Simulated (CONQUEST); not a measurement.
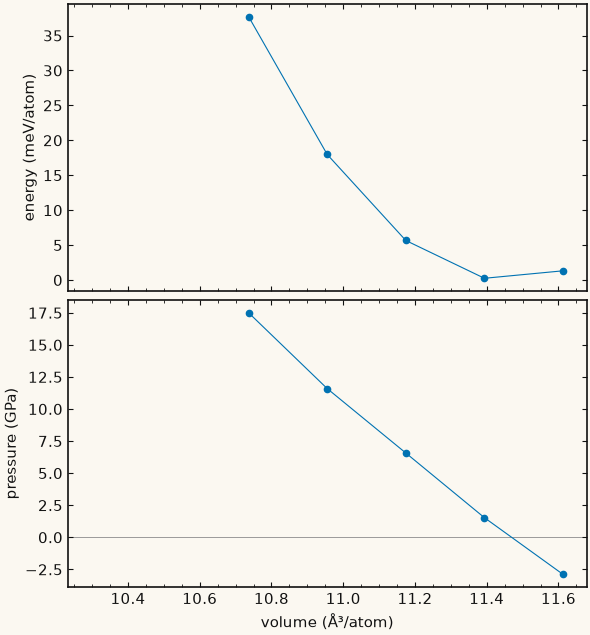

Plotted: energy and pressure against volume for HfO₂, space group Pca2_1 (No. 29).

Cell as given: a = 5.005 Å, b = 5.033 Å, c = 5.219 Å, α = 90.00°, β = 90.00°, γ = 90.00°; 12 atoms.

Calculation (CONQUEST 1.3): DFT in numerical atomic orbitals with pseudopotentials, no spin polarisation; energies at scaled volumes of the given cell, shape and fractions fixed, counted from the fit's minimum, third-order Birch-Murnaghan fit. Level: PBE.

```csv
setting,value
k mesh,6×5×5
occupations,Fermi–Dirac
smearing width,0.05 eV
potentials,PseudoDojo NC PBE
program settings,"basis DZP, grid points 60,60,60"
```

The points at volume 10.30 Å³/atom and 10.52 Å³/atom are left out of the plot. What values does the calculation give there?

```
volume (Å³/atom)  energy (meV/atom)  pressure (GPa)
           10.30                104           31.35
           10.52                 66           24.13
```

Caveats: shape and atomic fractions are frozen while scaling, which makes layered, chain and framework solids too stiff.

Cost: the PBE equation of state behind this took 36 min on one thread of AMD EPYC 7B13 (Zen 3). The host was shared with other jobs.
